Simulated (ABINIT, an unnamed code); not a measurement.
# A GW run on CsCdF3 (Pm-3m) in ABINIT, with inputs changed

Aim: change inputs of a GW run on CsCdF3 (Pm-3m) and see what moves.

Program: ABINIT 10.8.3. Level of theory: LDA and many-body steps on it, plane waves. Results are calculated unless marked as measured.

## 1. Starting point

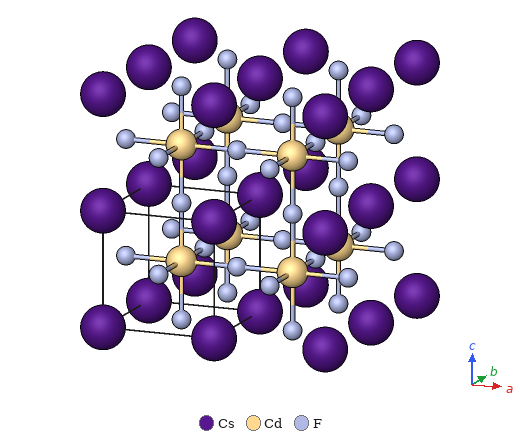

The cell as given, slightly off an axis (caesium purple, cadmium orange, fluorine light blue). 2×2×2 cells are drawn. Some periodic images of atoms are drawn too.

The cell and positions are those that the Materials Project relaxed with its own functionals (PBE, PBE+U or r2SCAN), kept fixed. Spin-orbit coupling is left out unless a step names it.

## 2. Screening, 2×2×2 mesh, 84 bands, screening to 114.3 eV

This step: ABINIT 10.8.3; RPA screening on LDA, plane waves, norm-conserving pseudopotentials.

The RPA dielectric matrix is built and inverted for each q.

File run.abi:

```
acell 3*1.0 Angstrom
rprim 
  4.486810680000 0.000000000000 0.000000000000
  0.000000000000 4.486810680000 0.000000000000
  0.000000000000 0.000000000000 4.486810680000
ntypat 3
znucl 55 48 9
natom 5
typat 1 2 3 3 3
xred 
  0.000000000000 0.000000000000 0.000000000000
  0.500000000000 0.500000000000 0.500000000000
  0.000000000000 0.500000000000 0.500000000000
  0.500000000000 0.000000000000 0.500000000000
  0.500000000000 0.500000000000 0.000000000000
pp_dirpath "pseudos"
pseudos "Cs.upf, Cd.upf, F.upf"
ecut 47
ngkpt 2 2 2
nshiftk 1
shiftk 0 0 0
kptopt 1
chksymbreak 0
istwfk *1
occopt 1
irdwfk 1
optdriver 3
nband 84
ecuteps 4.2
inclvkb 2
awtr 1
symchi 1
indata_prefix "in"
outdata_prefix "out"
tmpdata_prefix "tmp"
```

Launch:

```bash
OMP_NUM_THREADS=1 mpirun -n 4 abinit run.abi > log
```

Output:

```text
.Version 10.8.3 of ABINIT. v10.8.2 released Aug 2026.

 Symmetries : space group Pm -3 m (#221); Bravais cP (primitive cubic)
[... echo of the input left out ...]
== DATASET  1 ==================================================================
-   mpi_nproc: 4, omp_nthreads: 1 (-1 if OMP is not activated)

--- !DatasetInfo
iteration_state: {dtset: 1, }
dimensions: {natom: 5, nkpt: 4, mband: 84, nsppol: 1, nspinor: 1, nspden: 1, mpw: 9448, }
cutoff_energies: {ecut:  47.0, pawecutdg:  -1.0, }
electrons: {nelect:   5.00000000E+01, charge:   0.00000000E+00, occopt:   1.00000000E+00, tsmear:   1.00000000E-02, }

 SCREENING: Calculation of the susceptibility and dielectric matrices

 Based on a program developped by R.W. Godby, V. Olevano, G. Onida, and L. Reining.
 Incorporated in ABINIT by V. Olevano, G.-M. Rignanese, and M. Torrent.
.Using double precision arithmetic ; gwpc =  8

[... cell and pseudopotentials left out ...]
--------------------------------------------------------------------------------

 ==== K-mesh for the wavefunctions ====
 Number of points in the irreducible wedge :     4
[... list of points left out ...]
 Together with 48 symmetry operations and time-reversal symmetry
 yields     8 points in the full Brillouin Zone.

 ==== Q-mesh for the screening function ====
 Number of points in the irreducible wedge :     4
[... list of points left out ...]
 Together with 48 symmetry operations and time-reversal symmetry
 yields     8 points in the full Brillouin Zone.

 setmesh: FFT mesh size selected  =    36x   36x   36
          total number of points  =        46656

 vcoul_init : cutoff-mode = AUXILIARY_FUNCTION
 q-points for optical limit:   1
     1)      0.000010    0.000020    0.000030

- screening: taking advantage of time-reversal symmetry
- Maximum band index for partially occupied states nbvw = 25
- Remaining bands to be divided among processors   nbcw = 59
- Number of bands treated by each node ~14

 Number of electrons calculated from density =   50.0000; Expected =   50.0000
 average of density, n =  0.082028
 r_s =    1.4277
 omega_plasma =   27.6271 [eV]

 calculating chi0 at frequencies [eV] :
  1    0.000000E+00    0.000000E+00
  2    0.000000E+00    2.762712E+01

--------------------------------------------------------------------------------
  q-point number  1        q = ( 0.000000, 0.000000, 0.000000) [r.l.u.]
--------------------------------------------------------------------------------
[... chi0 elements left out ...]
 For q-point:  0.000010 0.000020 0.000030
  dielectric constant =   2.7037
  dielectric constant without local fields =   2.9252

  Average fulfillment of the sum rule on Im[epsilon] for q-point    1 :     33.88  [%]
[... wings left out ...]
  q-point number  2        q = ( 0.500000, 0.000000, 0.000000) [r.l.u.]
--------------------------------------------------------------------------------
[... chi0 elements left out ...]
  Average fulfillment of the sum rule on Im[epsilon] for q-point    2 :     41.90  [%]

 [... 2 further q-points ...]
```

Elapsed: 18 s, on 4 MPI ranks of Arm Neoverse V2, shared host; peak memory 1.3 GiB; 71 s of CPU time.

This step gave:

| Item | Value |
| --- | --- |
| ε∞ with local fields, on this mesh, along the program's q direction | 2.704 |
| the same without local fields | 2.925 |
| plasma frequency | 27.63 eV |
| plane waves in the screening matrix | 251 |

Local fields lower ε∞ by 8 %. On a Γ-centred mesh this coarse the value itself is usually too large, while a short band sum pulls it down.

## 3. Base

The self-energy is evaluated for the states that the input lists, and the levels follow from it, in one-shot runs by the linearised quasiparticle equation.

This step: G0W0 on LDA, plane waves, norm-conserving pseudopotentials.

run.abi: that of step 2 with these lines changed.

```diff
@@ -26,8 +26,17 @@
 irdwfk 1
-optdriver 3
+optdriver 4
 nband 84
+gwcalctyp 0
+ecutsigx 47
+symsigma 1
+nkptgw 2
+kptgw 
+  0.5000000000 0.5000000000 0.5000000000
+  0.0000000000 0.0000000000 0.0000000000
+bdgw 
+  24 28
+  23 28
 ecuteps 4.2
-inclvkb 2
-awtr 1
-symchi 1
+irdscr 1
+ppmodel 1
 indata_prefix "in"
```

Output:

```text
.Version 10.8.3 of ABINIT. v10.8.2 released Aug 2026.

 Symmetries : space group Pm -3 m (#221); Bravais cP (primitive cubic)
[... echo of the input left out ...]
== DATASET  1 ==================================================================
-   mpi_nproc: 4, omp_nthreads: 1 (-1 if OMP is not activated)

--- !DatasetInfo
iteration_state: {dtset: 1, }
dimensions: {natom: 5, nkpt: 4, mband: 84, nsppol: 1, nspinor: 1, nspden: 1, mpw: 9448, }
cutoff_energies: {ecut:  47.0, pawecutdg:  -1.0, }
electrons: {nelect:   5.00000000E+01, charge:   0.00000000E+00, occopt:   1.00000000E+00, tsmear:   1.00000000E-02, }

 SIGMA: Calculation of the GW corrections

 Based on a program developped by R.W. Godby, V. Olevano, G. Onida, and L. Reining.
 Incorporated in ABINIT by V. Olevano, G.-M. Rignanese, and M. Torrent.
.Using double precision arithmetic ; gwpc =  8

[... cell and pseudopotentials left out ...]
--------------------------------------------------------------------------------

 ==== K-mesh for the wavefunctions ====
 Number of points in the irreducible wedge :     4
[... list of points left out ...]
 Together with 48 symmetry operations and time-reversal symmetry
 yields     8 points in the full Brillouin Zone.

 ==== Q-mesh for screening function ====
 Number of points in the irreducible wedge :     4
[... list of points left out ...]
 Together with 48 symmetry operations and time-reversal symmetry
 yields     8 points in the full Brillouin Zone.

 vcoul_init : cutoff-mode = AUXILIARY_FUNCTION
 q-points for optical limit:   1
     1)      0.000010    0.000020    0.000030
 setmesh: FFT mesh size selected  =    54x   54x   54
          total number of points  =       157464

 Number of electrons calculated from density =   50.0000; Expected =   50.0000
 average of density, n =  0.082028
 r_s =    1.4277
 omega_plasma =   27.6271 [eV]

 === KS Band Gaps ===
  >>>> For spin  1
   Minimum direct gap =   4.1725 [eV], located at k-point      :   0.0000  0.0000  0.0000
   Fundamental gap    =   3.0826 [eV], Top of valence bands at :   0.5000  0.5000  0.5000
                                       Bottom of conduction at :   0.0000  0.0000  0.0000
 SIGMA fundamental parameters:
 PLASMON POLE MODEL  1
 number of plane-waves for SigmaX                 9435
 number of plane-waves for SigmaC and W            251
 number of plane-waves for wavefunctions          9435
 number of bands                                    84
 number of independent spin polarizations            1
 number of spinorial components                      1
 number of k-points in IBZ                           4
 number of q-points in IBZ                           4
 number of symmetry operations                      48
 number of k-points in BZ                            8
 number of q-points in BZ                            8
 number of frequencies for dSigma/dE                 9
 frequency step for dSigma/dE [eV]                0.25
 number of omega for Sigma on real axis              0
 max omega for Sigma on real axis  [eV]           0.00
 zcut for avoiding poles [eV]                     0.10

 EPSILON^-1 parameters (SCR file):
 dimension of the eps^-1 matrix on file            251
 dimension of the eps^-1 matrix used               251
 number of plane-waves for wavefunctions          9435
 number of bands                                    84
 number of q-points in IBZ                           4
 number of frequencies                               2
 number of real frequencies                          1
 number of imag frequencies                          1

 matrix elements of self-energy operator (all in [eV])

 Perturbative Calculation

--- !SelfEnergy_ee
iteration_state: {dtset: 1, }
kpoint     : [   0.500,    0.500,    0.500, ]
spin       : 1
KS_gap     :    7.032
QP_gap     :   10.042
Delta_QP_KS:    3.010
data: !SigmaeeData |
     Band     E0 <VxcDFT>   SigX SigC(E0)      Z dSigC/dE  Sig(E)    E-E0       E
       24   1.776 -25.210 -31.721   5.112   0.801  -0.248 -26.331  -1.121   0.655
       25   1.776 -25.210 -31.721   5.112   0.801  -0.248 -26.331  -1.121   0.655
       26   8.808 -10.170  -5.012  -2.990   0.872  -0.147  -8.281   1.889  10.697
       27   8.808 -10.170  -5.012  -2.990   0.872  -0.147  -8.281   1.889  10.697
       28   8.808 -10.170  -5.012  -2.990   0.872  -0.147  -8.281   1.889  10.697

--- !SelfEnergy_ee
iteration_state: {dtset: 1, }
kpoint     : [   0.000,    0.000,    0.000, ]
spin       : 1
KS_gap     :    4.172
QP_gap     :    7.630
Delta_QP_KS:    3.458
data: !SigmaeeData |
     Band     E0 <VxcDFT>   SigX SigC(E0)      Z dSigC/dE  Sig(E)    E-E0       E
       23   0.686 -21.440 -28.669   5.542   0.786  -0.272 -22.766  -1.326  -0.641
       24   0.686 -21.440 -28.669   5.542   0.786  -0.272 -22.766  -1.326  -0.641
       25   0.686 -21.440 -28.669   5.542   0.786  -0.272 -22.766  -1.326  -0.641
       26   4.858 -12.789  -7.394  -2.931   0.865  -0.156 -10.657   2.132   6.990
       27   9.186  -8.532  -3.718  -2.918   0.878  -0.138  -6.866   1.666  10.851
       28   9.186  -8.532  -3.718  -2.918   0.878  -0.138  -6.866   1.666  10.851

== END DATASET(S) ==============================================================
================================================================================

 -outvars: echo values of variables after computation  --------
           etotal      0.0000000000E+00
            nband          84
             nkpt           4
          spgroup         221
 [... the other variables as echoed above ...]

 Calculation completed.
```

It took 6.6 s on 4 MPI ranks; peak memory 1 GiB; 26 s of CPU time.

Numbers from this step:

```
G0W0 gap on the points computed              : 6.335 eV
starting gap on the mesh                     : 3.083 eV
k of the valence top                         : 0.5, 0.5, 0.5
k of the conduction bottom                   : 0, 0, 0
Z at the valence top                         : 0.801
Z at the conduction bottom                   : 0.865
least direct G0W0 gap on the computed points : 7.631 eV
```

The gap on the mesh goes from 3.08 eV to 6.33 eV, a correction of +3.25 eV.

## 4. Fewer bands in the self-energy

run.abi: that of step 3 with these lines changed.

```diff
@@ -27,3 +27,3 @@
 optdriver 4
-nband 84
+nband 35
 gwcalctyp 0
```

Output:

```text
.Version 10.8.3 of ABINIT. v10.8.2 released Aug 2026.

 Symmetries : space group Pm -3 m (#221); Bravais cP (primitive cubic)
[... echo of the input left out ...]
== DATASET  1 ==================================================================
-   mpi_nproc: 4, omp_nthreads: 1 (-1 if OMP is not activated)

--- !DatasetInfo
iteration_state: {dtset: 1, }
dimensions: {natom: 5, nkpt: 4, mband: 35, nsppol: 1, nspinor: 1, nspden: 1, mpw: 9448, }
cutoff_energies: {ecut:  47.0, pawecutdg:  -1.0, }
electrons: {nelect:   5.00000000E+01, charge:   0.00000000E+00, occopt:   1.00000000E+00, tsmear:   1.00000000E-02, }

 SIGMA: Calculation of the GW corrections

 Based on a program developped by R.W. Godby, V. Olevano, G. Onida, and L. Reining.
 Incorporated in ABINIT by V. Olevano, G.-M. Rignanese, and M. Torrent.
.Using double precision arithmetic ; gwpc =  8

[... cell and pseudopotentials left out ...]
--------------------------------------------------------------------------------

 ==== K-mesh for the wavefunctions ====
 Number of points in the irreducible wedge :     4
[... list of points left out ...]
 Together with 48 symmetry operations and time-reversal symmetry
 yields     8 points in the full Brillouin Zone.

 ==== Q-mesh for screening function ====
 Number of points in the irreducible wedge :     4
[... list of points left out ...]
 Together with 48 symmetry operations and time-reversal symmetry
 yields     8 points in the full Brillouin Zone.

 vcoul_init : cutoff-mode = AUXILIARY_FUNCTION
 q-points for optical limit:   1
     1)      0.000010    0.000020    0.000030
 setmesh: FFT mesh size selected  =    54x   54x   54
          total number of points  =       157464

 Number of electrons calculated from density =   50.0000; Expected =   50.0000
[...]
number of omega for Sigma on real axis              0
 max omega for Sigma on real axis  [eV]           0.00
 zcut for avoiding poles [eV]                     0.10

 EPSILON^-1 parameters (SCR file):
 dimension of the eps^-1 matrix on file            251
 dimension of the eps^-1 matrix used               251
 number of plane-waves for wavefunctions          9435
 number of bands                                    84
 number of q-points in IBZ                           4
 number of frequencies                               2
 number of real frequencies                          1
 number of imag frequencies                          1

 matrix elements of self-energy operator (all in [eV])

 Perturbative Calculation

--- !SelfEnergy_ee
iteration_state: {dtset: 1, }
kpoint     : [   0.500,    0.500,    0.500, ]
spin       : 1
KS_gap     :    7.032
QP_gap     :   10.606
Delta_QP_KS:    3.574
data: !SigmaeeData |
     Band     E0 <VxcDFT>   SigX SigC(E0)      Z dSigC/dE  Sig(E)    E-E0       E
       24   1.776 -25.210 -31.721   5.536   0.806  -0.241 -25.995  -0.785   0.990
       25   1.776 -25.210 -31.721   5.536   0.806  -0.241 -25.995  -0.785   0.990
       26   8.808 -10.170  -5.012  -2.027   0.891  -0.123  -7.381   2.788  11.596
[...]
--- !SelfEnergy_ee
iteration_state: {dtset: 1, }
kpoint     : [   0.000,    0.000,    0.000, ]
spin       : 1
KS_gap     :    4.172
QP_gap     :    7.915
Delta_QP_KS:    3.743
data: !SigmaeeData |
     Band     E0 <VxcDFT>   SigX SigC(E0)      Z dSigC/dE  Sig(E)    E-E0       E
[...]
27   9.186  -8.532  -3.718  -1.907   0.900  -0.112  -5.917   2.615  11.801
       28   9.186  -8.532  -3.718  -1.907   0.900  -0.112  -5.917   2.615  11.801

== END DATASET(S) ==============================================================
================================================================================

 -outvars: echo values of variables after computation  --------
           etotal      0.0000000000E+00
            nband          35
             nkpt           4
          spgroup         221
 [... the other variables as echoed above ...]

 Calculation completed.
```

It took 5.1 s on 4 MPI ranks; peak memory 0.85 GiB.

This step gave:

| Item | Value |
| --- | --- |
| G0W0 gap on the points computed | 6.669 eV |
| starting gap on the mesh | 3.083 eV |
| k of the valence top | 0.5, 0.5, 0.5 |
| k of the conduction bottom | 0, 0, 0 |
| Z at the valence top | 0.806 |
| Z at the conduction bottom | 0.877 |
| least direct G0W0 gap on the computed points | 7.916 eV |

(Part 1 of 2 ends here.)

[Paths, hosts, dates, memory and timing lines, banners, echoed tables and standing remarks are left out of the program output.]

[Logs are printed without paths, hosts, clocks, repeated set-up lines and the standing remarks that a program may print on its own settings, such as how far it seeks lower states.]

[Runs of the session that timed out or met a known fault of the program may be left out.]

[Hosts, paths, dates, database ids (printed as entryN), source tags and the programs' standing remarks are cut or masked in the printed files.]

[G0W0 gaps are taken among the corrected bands and points alone; a level outside them can change the order at an edge.]

[Where the unnamed code stands beside ABINIT at settings called matched, ABINIT's density can come from a denser mesh and the files from another edition; pairs whose starting gaps differed by over 0.03 eV were left out, so agreement reads better than it is.]
